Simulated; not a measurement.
# The band structure of GdIn₃ by spin

GdIn₃ in the cubic space group Pm3̄m, a = 4.639 Å. An LDA+U calculation by the program (a plane-wave cutoff of 420 eV and 8 × 8 × 8 k-points). The cell of 4 atoms carries a moment of 7.15 μB. Zero is the Fermi level, the same for both spins.

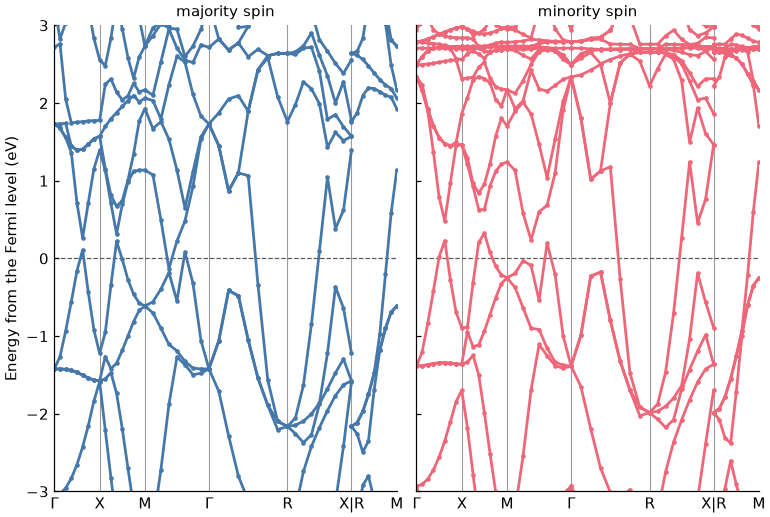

Two majority bands cross the Fermi level. Two minority bands cross the Fermi level. The bands are those of this one magnetic state; whether another order of the moments lies lower isn't tested here. Spin–orbit coupling is left out; with In in the crystal it would split and shift some of these bands, gaps included. The structure is taken as given: this run doesn't tell whether it is the form that the compound takes at room conditions.

Run time: 12 s on 4 threads of Intel Xeon Platinum 8488C (Sapphire Rapids), shared host (SCF, states at listed k-points, bands and DOS, LDA+U, spin-polarised, GdIn3, 4 atoms, k-mesh 8×8×8, cutoff 420 eV, dense mesh 10×10×10).
